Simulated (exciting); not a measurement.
# The O K edge of GaBO₃, electron and core hole interacting

GaBO₃ in the trigonal space group R3̄c, a = 4.566 Å and c = 14.176 Å. The all-electron program exciting solved the Bethe–Salpeter equation for the O K edge on LDA bands, with 30 empty bands on 3 × 3 × 3 k-points and a Lorentzian half width of 0.45 eV. One curve leaves out the interaction between the excited electron and the core hole.

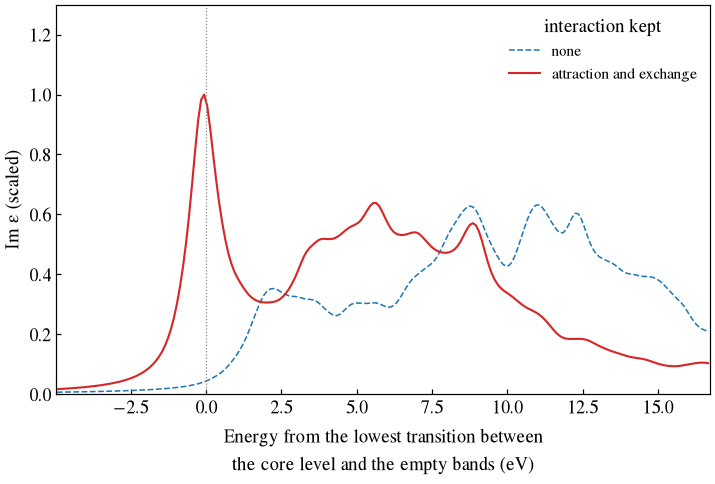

Of the absorption drawn, the part below 3 eV rises from 11 to 32 %: the attraction between the electron and the hole moves weight down. The first bright line lies 0.8 eV below the plot's zero: there the electron is bound to the core hole, though the broadening merges the line with its neighbours. On 27 k-points such energies aren't converged. Small wiggles at higher energy come partly from the coarse mesh. Absolute edge energies aren't given, since Kohn–Sham levels miss them by far.

Unless a measurement is named, the values are calculated.

Wall times of the underlying runs (exciting, LDA, LAPW, GaBO3, 10 atoms, k-mesh 3×3×3), on shared hosts:

| run | empty bands | hardware | wall time |
| --- | --- | --- | --- |
| SCF | – | 2 MPI ranks of Intel Xeon at 2.50GHz (Skylake/Cascade Lake) | 9.3 min |
| core-level BSE | 30 | 2 MPI ranks of Intel Xeon at 2.50GHz (Skylake/Cascade Lake) | 48 min |
| independent-particle core spectrum, from stored matrix elements | 30 | 2 threads of Intel Xeon at 2.50GHz (Skylake/Cascade Lake) | 3 s |

Each time is that of one step. Some steps read the files of earlier runs, which need not all be listed here.
